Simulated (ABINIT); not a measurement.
# Cu2O (Cuprite): G0W0 with ABINIT, start to end, part 2 of 3

Wanted: ground state, empty states, screening and self-energy for Cu2O (Cuprite).

ABINIT 10.8.3; LDA and many-body steps on it, plane waves. Known limits of the many-body steps: not at the basis limit; d shell near the gap, gap tends to lie low; coarse k mesh.

So far. Step 2 (Ground state): The gap is direct, at Γ.

The database entry behind the starting cell differs from later determinations by our own check (0.1 to 0.3 % short, probably kX units), so it need not match the best structure at ambient conditions.

## Step 3: Bands along the symmetry lines

Level of this step: DFT, LDA, plane waves, norm-conserving pseudopotentials (ABINIT).

Levels along a band path, at the cheap level, show where the edges lie and whether the meshes to come will hold them.

File run.abi:

```
acell 3*1.0 Angstrom
rprim 
  4.260000000000 0.000000000000 0.000000000000
  0.000000000000 4.260000000000 0.000000000000
  0.000000000000 0.000000000000 4.260000000000
ntypat 2
znucl 29 8
natom 6
typat 1 1 1 1 2 2
xred 
  0.250000000000 0.250000000000 0.250000000000
  0.250000000000 0.750000000000 0.750000000000
  0.750000000000 0.750000000000 0.250000000000
  0.750000000000 0.250000000000 0.750000000000
  0.000000000000 0.000000000000 0.000000000000
  0.500000000000 0.500000000000 0.500000000000
pp_dirpath "pseudos"
pseudos "Cu.upf, O.upf"
ecut 38
iscf -2
irdden 1
kptopt 0
nkpt 50
kpt 
  0.00000000 0.00000000 0.00000000
  0.00000000 0.06250000 0.00000000
  0.00000000 0.12500000 0.00000000
  0.00000000 0.18750000 0.00000000
  0.00000000 0.25000000 0.00000000
  0.00000000 0.31250000 0.00000000
  0.00000000 0.37500000 0.00000000
  0.00000000 0.43750000 0.00000000
  0.00000000 0.50000000 0.00000000
  0.06250000 0.50000000 0.00000000
  0.12500000 0.50000000 0.00000000
  0.18750000 0.50000000 0.00000000
  0.25000000 0.50000000 0.00000000
  0.31250000 0.50000000 0.00000000
  0.37500000 0.50000000 0.00000000
  0.43750000 0.50000000 0.00000000
  0.50000000 0.50000000 0.00000000
  0.43750000 0.43750000 0.00000000
  0.37500000 0.37500000 0.00000000
  0.31250000 0.31250000 0.00000000
  0.25000000 0.25000000 0.00000000
  0.18750000 0.18750000 0.00000000
  0.12500000 0.12500000 0.00000000
  0.06250000 0.06250000 0.00000000
  0.00000000 0.00000000 0.00000000
  0.06250000 0.06250000 0.06250000
  0.12500000 0.12500000 0.12500000
  0.18750000 0.18750000 0.18750000
  0.25000000 0.25000000 0.25000000
  0.31250000 0.31250000 0.31250000
  0.37500000 0.37500000 0.37500000
  0.43750000 0.43750000 0.43750000
  0.50000000 0.50000000 0.50000000
  0.43750000 0.50000000 0.43750000
  0.37500000 0.50000000 0.37500000
  0.31250000 0.50000000 0.31250000
  0.25000000 0.50000000 0.25000000
  0.18750000 0.50000000 0.18750000
  0.12500000 0.50000000 0.12500000
  0.06250000 0.50000000 0.06250000
  0.00000000 0.50000000 0.00000000
  0.50000000 0.50000000 0.50000000
  0.50000000 0.50000000 0.43750000
  0.50000000 0.50000000 0.37500000
  0.50000000 0.50000000 0.31250000
  0.50000000 0.50000000 0.25000000
  0.50000000 0.50000000 0.18750000
  0.50000000 0.50000000 0.12500000
  0.50000000 0.50000000 0.06250000
  0.50000000 0.50000000 0.00000000
istwfk *1
nband 51
nbdbuf 2
tolwfr 1e-08
nstep 40
prtwf 0
prtvol 0
indata_prefix "in"
outdata_prefix "out"
tmpdata_prefix "tmp"
```

The run is started by

```sh
> OMP_NUM_THREADS=1 mpirun -n 4 abinit run.abi > log
```

Numbers of over 12 decimals in the logs are rounded to 6 here.

Log:

```text
.Version 10.8.3 of ABINIT. v10.8.2 released Aug 2026.

 Symmetries : space group Pn -3 m (#224); Bravais cP (primitive cubic)
[... echo of the input left out ...]
== DATASET  1 ==================================================================
-   mpi_nproc: 4, omp_nthreads: 1 (-1 if OMP is not activated)

--- !DatasetInfo
iteration_state: {dtset: 1, }
dimensions: {natom: 6, nkpt: 50, mband: 51, nsppol: 1, nspinor: 1, nspden: 1, mpw: 5904, }
cutoff_energies: {ecut:  38.0, pawecutdg:  -1.0, }
electrons: {nelect:   8.80000000E+01, charge:   0.00000000E+00, occopt:   1.00000000E+00, tsmear:   1.00000000E-02, }

 Real(R)+Recip(G) space primitive vectors, cartesian coordinates (Bohr,Bohr^-1):
 R(1)=  8.0502333  0.0000000  0.0000000  G(1)=  0.1242200  0.0000000  0.0000000
 R(2)=  0.0000000  8.0502333  0.0000000  G(2)=  0.0000000  0.1242200  0.0000000
 R(3)=  0.0000000  0.0000000  8.0502333  G(3)=  0.0000000  0.0000000  0.1242200
 Unit cell volume ucvol=  5.2170548E+02 bohr^3
 Angles (23,13,12)=  9.00000000E+01  9.00000000E+01  9.00000000E+01 degrees

 getcut: wavevector=  0.0000  0.0000  0.0000  ngfft=  48  48  48
         ecut(hartree)=     38.000   => boxcut(ratio)=   2.14870

--- Pseudopotential description ------------------------------------------------
- Cu Generated using ONCVPSP code by D. R. Hamann
- 29.00000  19.00000  180309                  znucl, zion, pspdat
12 -1012 2 -1 1456                            pspcod,pspxc,lmax,lloc,mmax
     nproj     2     2     2
  pspatm : epsatm=   21.75811831
         --- l  ekb(1:nproj) -->
             0    4.991760   -0.405763
             1   -3.530089   -0.777937
             2   -6.934749   -2.529723
 pspatm: atomic psp has been read  and splines computed

- O Generated using ONCVPSP code by D. R. Hamann
-  8.00000   6.00000  201201                  znucl, zion, pspdat
12 -1012 2 -1 926                             pspcod,pspxc,lmax,lloc,mmax
     nproj     2     2     1
  pspatm : epsatm=    6.27558587
         --- l  ekb(1:nproj) -->
[...]
2   -1.033686
 pspatm: atomic psp has been read  and splines computed

--------------------------------------------------------------------------------

================================================================================
 prteigrs : about to open file out_EIG
 Non-SCF case, kpt    1 (  0.00000  0.00000  0.00000), residuals and eigenvalues=
  6.51E-09  2.56E-09  4.33E-09  7.87E-09  6.00E-09  9.66E-10  2.11E-09  2.99E-09
  2.18E-09  8.44E-09  1.49E-09  3.27E-09  5.10E-09  2.07E-09  3.83E-09  6.37E-09
  3.50E-09  3.86E-09  1.91E-09  4.53E-09  7.05E-09  2.77E-09  2.33E-09  2.61E-09
[...]
-3.8781E+00 -3.8781E+00 -3.8781E+00 -3.8781E+00 -2.3361E+00 -2.3356E+00
 -2.3356E+00 -2.3356E+00 -2.3256E+00 -2.3256E+00 -2.3253E+00 -2.3253E+00
 -2.3253E+00 -2.3252E+00 -2.3252E+00 -2.3252E+00 -5.2083E-01 -4.9142E-01
[...]
Non-SCF case, kpt   50 (  0.50000  0.50000  0.00000), residuals and eigenvalues=
[...]
1.4374E-01  1.4374E-01  1.5761E-01  1.5761E-01  1.6680E-01  1.6680E-01
  1.8579E-01  1.8579E-01  2.7989E-01  2.7989E-01  3.4990E-01  3.4990E-01
[...]
--- !ResultsGS
iteration_state: {dtset: 1, }
comment   : Summary of ground state results
lattice_vectors:
- [  8.0502333,   0.0000000,   0.0000000, ]
- [  0.0000000,   8.0502333,   0.0000000, ]
- [  0.0000000,   0.0000000,   8.0502333, ]
lattice_lengths: [   8.05023,    8.05023,    8.05023, ]
lattice_angles: [ 90.000,  90.000,  90.000, ] # degrees, (23, 13, 12)
lattice_volume:   5.2170548E+02
convergence: {deltae:  0.000E+00, res2:  0.000E+00, residm:  9.976E-09, diffor:  0.000E+00, }
etotal    :  -7.90766487E+02
entropy   :   0.00000000E+00
fermie    :   2.10374733E-01
cartesian_stress_tensor: null
pressure_GPa: null
xred      :
- [  2.5000E-01,   2.5000E-01,   2.5000E-01, Cu]
- [  2.5000E-01,   7.5000E-01,   7.5000E-01, Cu]
- [  7.5000E-01,   7.5000E-01,   2.5000E-01, Cu]
- [  7.5000E-01,   2.5000E-01,   7.5000E-01, Cu]
- [  0.0000E+00,   0.0000E+00,   0.0000E+00,  O]
- [  5.0000E-01,   5.0000E-01,   5.0000E-01,  O]
cartesian_forces: null
force_length_stats: {min: null, max: null, mean: null, }

 Integrated electronic density in atomic spheres:
 ------------------------------------------------
 Atom  Sphere_radius  Integrated_density
[...]
================================================================================

 ----iterations are completed or convergence reached----

 Mean square residual over all n,k,spin=   50.465E-10; max=  99.763E-10
 reduced coordinates (array xred) for    6 atoms
[...]
cartesian coordinates (angstrom) at end:
    1      1.065000     1.065000     1.065000
    2      1.065000     3.195000     3.195000
    3      3.195000     3.195000     1.065000
    4      3.195000     1.065000     3.195000
    5      0.000000     0.000000     0.000000
    6      2.130000     2.130000     2.130000
 length scales=  1.889726125908  1.889726125908  1.889726125908 bohr
              =  1.000000000000  1.000000000000  1.000000000000 angstroms
 prteigrs : about to open file out_EIG
 Eigenvalues (hartree) for nkpt=  50  k points:
 kpt#   1, nband= 51, wtk=  1.00000, kpt=  0.0000  0.0000  0.0000 (reduced coord)
[...]
kpt#   2, nband= 51, wtk=  1.00000, kpt=  0.0000  0.0625  0.0000 (reduced coord)
[...]
kpt#   3, nband= 51, wtk=  1.00000, kpt=  0.0000  0.1250  0.0000 (reduced coord)
[...]
kpt#  49, nband= 51, wtk=  1.00000, kpt=  0.5000  0.5000  0.0625 (reduced coord)
[...]
0.44552    0.44552    0.53060
 kpt#  50, nband= 51, wtk=  1.00000, kpt=  0.5000  0.5000  0.0000 (reduced coord)
[...]
0.13082    0.13082    0.14150    0.14150    0.14374    0.14374    0.15761    0.15761
   0.16680    0.16680    0.18579    0.18579    0.27989    0.27989    0.34990    0.34990
   0.45645    0.45645    0.51596

== END DATASET(S) ==============================================================
================================================================================

 -outvars: echo values of variables after computation  --------
            nband          51
             nkpt          50
          spgroup         224
 [... the other variables as echoed above ...]

 Calculation completed.
```

It took 86 s on 4 MPI ranks of Arm Neoverse V2, shared host; peak memory 0.51 GiB.

Numbers from this step:

| Item | Value |
| --- | --- |
| gap | 0.5080 eV |
| k of the valence top | 0, 0, 0 |
| k of the conduction bottom | 0, 0, 0 |
| least direct gap | 0.5080 eV |

The gap is 0.508 eV, as in the run before at this level.

The electronic bands at the labelled points (eV, zero at the top of the highest filled band):

| point | band 41 | band 42 | band 43 | band 44 | band 45 | band 46 | band 47 | band 48 |
| --- | --- | --- | --- | --- | --- | --- | --- | --- |
| Γ | -1.45 | 0.00 | 0.00 | 0.00 | 0.51 | 1.19 | 1.19 | 7.82 |
| X | -1.17 | -1.17 | -0.42 | -0.42 | 2.23 | 2.23 | 4.21 | 4.21 |
| M | -1.19 | -1.19 | -0.67 | -0.67 | 1.89 | 1.89 | 3.80 | 3.80 |
| Γ | -1.45 | 0.00 | 0.00 | 0.00 | 0.51 | 1.19 | 1.19 | 7.82 |
| R | -1.05 | -0.54 | -0.54 | -0.54 | 2.40 | 2.40 | 2.40 | 4.81 |
| X | -1.17 | -1.17 | -0.42 | -0.42 | 2.23 | 2.23 | 4.21 | 4.21 |
| jump to R | -1.05 | -0.54 | -0.54 | -0.54 | 2.40 | 2.40 | 2.40 | 4.81 |
| M | -1.19 | -1.19 | -0.67 | -0.67 | 1.89 | 1.89 | 3.80 | 3.80 |

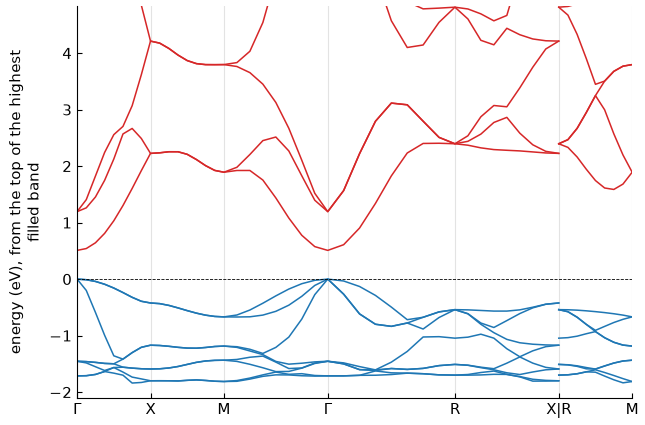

Electronic bands along the path; lines of filled and empty bands in two colours.

## Step 4: Empty states on the mesh, 4×4×4 mesh, 147 bands

The sums over transitions need many empty states on a uniform mesh; this step solves for them.

File run.abi:

```
acell 3*1.0 Angstrom
rprim 
  4.260000000000 0.000000000000 0.000000000000
  0.000000000000 4.260000000000 0.000000000000
  0.000000000000 0.000000000000 4.260000000000
ntypat 2
znucl 29 8
natom 6
typat 1 1 1 1 2 2
xred 
  0.250000000000 0.250000000000 0.250000000000
  0.250000000000 0.750000000000 0.750000000000
  0.750000000000 0.750000000000 0.250000000000
  0.750000000000 0.250000000000 0.750000000000
  0.000000000000 0.000000000000 0.000000000000
  0.500000000000 0.500000000000 0.500000000000
pp_dirpath "pseudos"
pseudos "Cu.upf, O.upf"
ecut 38
ngkpt 4 4 4
nshiftk 1
shiftk 0 0 0
kptopt 1
chksymbreak 0
iscf -2
irdden 1
istwfk *1
nband 147
nbdbuf 12
tolwfr 1e-09
nstep 60
prtvol 0
indata_prefix "in"
outdata_prefix "out"
tmpdata_prefix "tmp"
```

Log:

```text
.Version 10.8.3 of ABINIT. v10.8.2 released Aug 2026.

 Symmetries : space group Pn -3 m (#224); Bravais cP (primitive cubic)
[... echo of the input left out ...]
== DATASET  1 ==================================================================
-   mpi_nproc: 4, omp_nthreads: 1 (-1 if OMP is not activated)

--- !DatasetInfo
iteration_state: {dtset: 1, }
dimensions: {natom: 6, nkpt: 10, mband: 147, nsppol: 1, nspinor: 1, nspden: 1, mpw: 5904, }
cutoff_energies: {ecut:  38.0, pawecutdg:  -1.0, }
electrons: {nelect:   8.80000000E+01, charge:   0.00000000E+00, occopt:   1.00000000E+00, tsmear:   1.00000000E-02, }

 Real(R)+Recip(G) space primitive vectors, cartesian coordinates (Bohr,Bohr^-1):
 R(1)=  8.0502333  0.0000000  0.0000000  G(1)=  0.1242200  0.0000000  0.0000000
 R(2)=  0.0000000  8.0502333  0.0000000  G(2)=  0.0000000  0.1242200  0.0000000
 R(3)=  0.0000000  0.0000000  8.0502333  G(3)=  0.0000000  0.0000000  0.1242200
 Unit cell volume ucvol=  5.2170548E+02 bohr^3
 Angles (23,13,12)=  9.00000000E+01  9.00000000E+01  9.00000000E+01 degrees

 getcut: wavevector=  0.0000  0.0000  0.0000  ngfft=  48  48  48
         ecut(hartree)=     38.000   => boxcut(ratio)=   2.14870

--- Pseudopotential description ------------------------------------------------
- Cu Generated using ONCVPSP code by D. R. Hamann
- 29.00000  19.00000  180309                  znucl, zion, pspdat
12 -1012 2 -1 1456                            pspcod,pspxc,lmax,lloc,mmax
     nproj     2     2     2
  pspatm : epsatm=   21.75811831
         --- l  ekb(1:nproj) -->
             0    4.991760   -0.405763
             1   -3.530089   -0.777937
             2   -6.934749   -2.529723
 pspatm: atomic psp has been read  and splines computed

- O Generated using ONCVPSP code by D. R. Hamann
-  8.00000   6.00000  201201                  znucl, zion, pspdat
12 -1012 2 -1 926                             pspcod,pspxc,lmax,lloc,mmax
     nproj     2     2     1
  pspatm : epsatm=    6.27558587
         --- l  ekb(1:nproj) -->
[...]
2   -1.033686
 pspatm: atomic psp has been read  and splines computed

--------------------------------------------------------------------------------

================================================================================
 prteigrs : about to open file out_EIG
 Non-SCF case, kpt    1 (  0.00000  0.00000  0.00000), residuals and eigenvalues=
  1.72E-10  1.03E-10  2.78E-10  7.15E-10  1.31E-10  6.93E-11  1.54E-10  1.49E-10
  8.39E-11  1.11E-10  9.74E-11  1.38E-10  1.21E-10  9.06E-11  1.60E-10  1.82E-10
  9.48E-10  7.31E-11  7.39E-11  1.09E-10  1.65E-10  1.19E-10  8.03E-11  1.86E-10
[...]
-3.8781E+00 -3.8781E+00 -3.8781E+00 -3.8781E+00 -2.3361E+00 -2.3356E+00
 -2.3356E+00 -2.3356E+00 -2.3256E+00 -2.3256E+00 -2.3253E+00 -2.3253E+00
 -2.3253E+00 -2.3252E+00 -2.3252E+00 -2.3252E+00 -5.2083E-01 -4.9142E-01
[...]
2.4082E+00  2.4082E+00  2.4082E+00  2.5047E+00  2.5047E+00  2.5346E+00
  2.5346E+00  2.5346E+00  2.5893E+00  2.5894E+00  2.5943E+00  2.6015E+00
[...]
prteigrs : prtvol=0 or 1, do not print more k-points.

--- !ResultsGS
iteration_state: {dtset: 1, }
comment   : Summary of ground state results
lattice_vectors:
- [  8.0502333,   0.0000000,   0.0000000, ]
- [  0.0000000,   8.0502333,   0.0000000, ]
- [  0.0000000,   0.0000000,   8.0502333, ]
lattice_lengths: [   8.05023,    8.05023,    8.05023, ]
lattice_angles: [ 90.000,  90.000,  90.000, ] # degrees, (23, 13, 12)
lattice_volume:   5.2170548E+02
convergence: {deltae:  0.000E+00, res2:  0.000E+00, residm:  9.986E-10, diffor:  0.000E+00, }
etotal    :  -7.90766487E+02
entropy   :   0.00000000E+00
fermie    :   2.10374733E-01
cartesian_stress_tensor: null
pressure_GPa: null
xred      :
- [  2.5000E-01,   2.5000E-01,   2.5000E-01, Cu]
- [  2.5000E-01,   7.5000E-01,   7.5000E-01, Cu]
- [  7.5000E-01,   7.5000E-01,   2.5000E-01, Cu]
- [  7.5000E-01,   2.5000E-01,   7.5000E-01, Cu]
- [  0.0000E+00,   0.0000E+00,   0.0000E+00,  O]
- [  5.0000E-01,   5.0000E-01,   5.0000E-01,  O]
cartesian_forces: null
force_length_stats: {min: null, max: null, mean: null, }

 Integrated electronic density in atomic spheres:
 ------------------------------------------------
 Atom  Sphere_radius  Integrated_density
[...]
================================================================================

 ----iterations are completed or convergence reached----

 Mean square residual over all n,k,spin=   36.550E-11; max=  99.857E-11
 reduced coordinates (array xred) for    6 atoms
[...]
0.500000000000      0.500000000000      0.500000000000

 cartesian coordinates (angstrom) at end:
    1      1.065000     1.065000     1.065000
    2      1.065000     3.195000     3.195000
    3      3.195000     3.195000     1.065000
    4      3.195000     1.065000     3.195000
    5      0.000000     0.000000     0.000000
    6      2.130000     2.130000     2.130000
 length scales=  1.889726125908  1.889726125908  1.889726125908 bohr
              =  1.000000000000  1.000000000000  1.000000000000 angstroms
 prteigrs : about to open file out_EIG
 Eigenvalues (hartree) for nkpt=  10  k points:
 kpt#   1, nband=147, wtk=  0.01563, kpt=  0.0000  0.0000  0.0000 (reduced coord)
[...]
2.29238    2.32053    2.32053    2.32053    2.40815    2.40815    2.40815    2.50474
   2.50474    2.53461    2.53461    2.53461    2.58926    2.58940    2.59434    2.60146
   2.60167    2.60179    2.63073
 prteigrs : prtvol=0 or 1, do not print more k-points.

== END DATASET(S) ==============================================================
================================================================================

 -outvars: echo values of variables after computation  --------
            nband         147
             nkpt          10
          spgroup         224
 [... the other variables as echoed above ...]

 Calculation completed.
```

The job ended after 68 s (4 MPI ranks; peak memory 0.45 GiB).

This step gave:

| Item | Value |
| --- | --- |
| gap | 0.5080 eV |
| k of the valence top | 0, 0, 0 |
| k of the conduction bottom | 0, 0, 0 |
| least direct gap | 0.5080 eV |
| k points computed | 10 |
| lowest point of the top converged band, above the valence top | 56.9654 eV |

On this mesh the gap is 0.508 eV.

## Step 5: Screening, 4×4×4 mesh, 135 bands, screening to 130.6 eV

The RPA dielectric matrix is built and inverted for each q.

This step: RPA screening on LDA, plane waves, norm-conserving pseudopotentials.

run.abi: that of step 4 with these lines changed.

```diff
@@ -24,10 +24,11 @@
 chksymbreak 0
-iscf -2
-irdden 1
 istwfk *1
-nband 147
-nbdbuf 12
-tolwfr 1e-09
-nstep 60
-prtvol 0
+occopt 1
+irdwfk 1
+optdriver 3
+nband 135
+ecuteps 4.8
+inclvkb 2
+awtr 1
+symchi 1
 indata_prefix "in"
```

Log:

```text
.Version 10.8.3 of ABINIT. v10.8.2 released Aug 2026.

 Symmetries : space group Pn -3 m (#224); Bravais cP (primitive cubic)
[... echo of the input left out ...]
== DATASET  1 ==================================================================
-   mpi_nproc: 4, omp_nthreads: 1 (-1 if OMP is not activated)

--- !DatasetInfo
iteration_state: {dtset: 1, }
dimensions: {natom: 6, nkpt: 10, mband: 135, nsppol: 1, nspinor: 1, nspden: 1, mpw: 5904, }
cutoff_energies: {ecut:  38.0, pawecutdg:  -1.0, }
electrons: {nelect:   8.80000000E+01, charge:   0.00000000E+00, occopt:   1.00000000E+00, tsmear:   1.00000000E-02, }

 SCREENING: Calculation of the susceptibility and dielectric matrices

 Based on a program developped by R.W. Godby, V. Olevano, G. Onida, and L. Reining.
 Incorporated in ABINIT by V. Olevano, G.-M. Rignanese, and M. Torrent.
.Using double precision arithmetic ; gwpc =  8

[... cell and pseudopotentials left out ...]
--------------------------------------------------------------------------------

 ==== K-mesh for the wavefunctions ====
 Number of points in the irreducible wedge :    10
[... list of points left out ...]
 Together with 48 symmetry operations and time-reversal symmetry
 yields    64 points in the full Brillouin Zone.

 ==== Q-mesh for the screening function ====
 Number of points in the irreducible wedge :    10
[... list of points left out ...]
 Together with 48 symmetry operations and time-reversal symmetry
 yields    64 points in the full Brillouin Zone.

 setmesh: FFT mesh size selected  =    30x   30x   30
          total number of points  =        27000

 vcoul_init : cutoff-mode = AUXILIARY_FUNCTION
 q-points for optical limit:   1
     1)      0.000010    0.000020    0.000030

- screening: taking advantage of time-reversal symmetry
- Maximum band index for partially occupied states nbvw = 44
- Remaining bands to be divided among processors   nbcw = 91
- Number of bands treated by each node ~22

 Number of electrons calculated from density =   88.0000; Expected =   88.0000
 average of density, n =  0.168678
 r_s =    1.1228
 omega_plasma =   39.6172 [eV]

 calculating chi0 at frequencies [eV] :
  1    0.000000E+00    0.000000E+00
  2    0.000000E+00    3.961724E+01

--------------------------------------------------------------------------------
  q-point number  1        q = ( 0.000000, 0.000000, 0.000000) [r.l.u.]
--------------------------------------------------------------------------------
[... chi0 elements left out ...]
 For q-point:  0.000010 0.000020 0.000030
  dielectric constant =  11.4024
  dielectric constant without local fields =  12.0547

  Average fulfillment of the sum rule on Im[epsilon] for q-point    1 :     30.08  [%]
[... wings left out ...]
  q-point number  2        q = ( 0.250000, 0.000000, 0.000000) [r.l.u.]
--------------------------------------------------------------------------------
[... chi0 elements left out ...]
  Average fulfillment of the sum rule on Im[epsilon] for q-point    2 :     37.60  [%]

 [... 8 further q-points ...]
```

Run time: 2.7 min. Hardware: 4 MPI ranks; peak memory 1.8 GiB.

This step gave:

```
ε∞ with local fields, on this mesh, along the program's q direction : 11.40
the same without local fields                                       : 12.05
plasma frequency                                                    : 39.62 eV
plane waves in the screening matrix                                 : 251
```

Local fields lower ε∞ by 5 %.

[end of part 2 of 3]

[Paths, hosts, dates, memory and timing lines, banners, echoed tables and standing remarks are left out of the program output.]

[Logs are printed without paths, hosts, clocks, repeated set-up lines and the standing remarks that a program may print on its own settings, such as how far it seeks lower states.]

[Runs of the session that timed out or met a known fault of the program may be left out.]

[Hosts, paths, dates, database ids (printed as entryN), source tags and the programs' standing remarks are cut or masked in the printed files.]

[G0W0 gaps are taken among the corrected bands and points alone; a level outside them can change the order at an edge.]

[Where the unnamed code stands beside ABINIT at settings called matched, ABINIT's density can come from a denser mesh and the files from another edition; pairs whose starting gaps differed by over 0.03 eV were left out, so agreement reads better than it is.]
